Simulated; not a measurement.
# Phonons of Au, coloured by their Grüneisen parameters

Gold (Au, space group Fm3̄m, No. 225); a = 4.048 Å. Phonons computed with LDA from force constants that density-functional perturbation theory gave on 4 × 4 × 4 wavevectors.

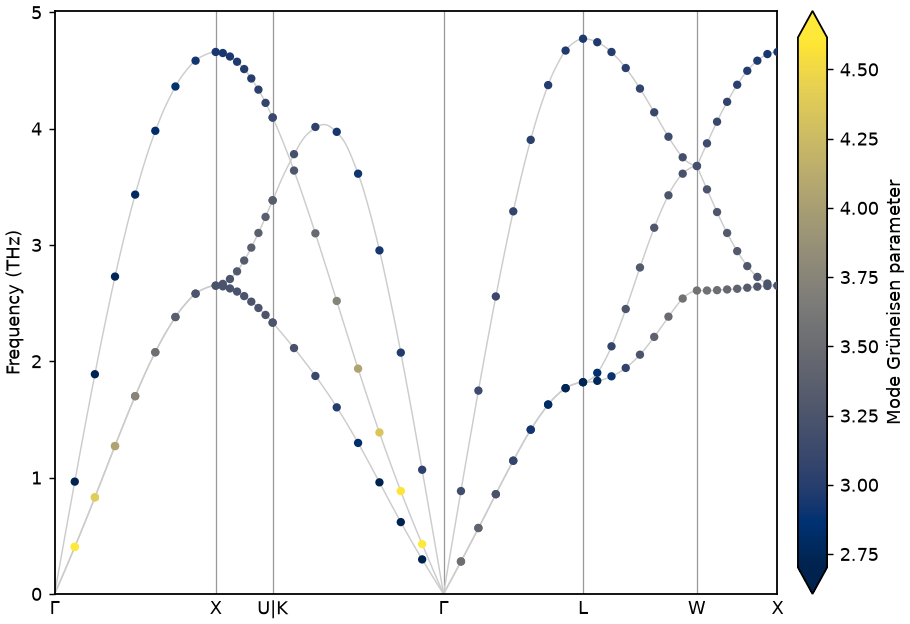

The Grüneisen parameter of a mode, −d ln ω / d ln V, tells how its frequency responds to a change of volume; here it comes from phonons at 98.5 and 101.5 % of the volume. Apart from Γ itself it runs on this path from 2.29 (between Γ and K, about 13 % of the way from Γ, 0.30 THz) to 4.78 (between Γ and K, about 13 % of the way from Γ, 0.43 THz). All the modes shown soften when the crystal expands.

Cost of the run (DFPT phonons, LDA, Au, 1 atom, k-mesh 20×20×20, cutoff 420 eV, q-mesh 4×4×4): 80 s of wall time on 8 threads of Arm Neoverse V2, shared host.
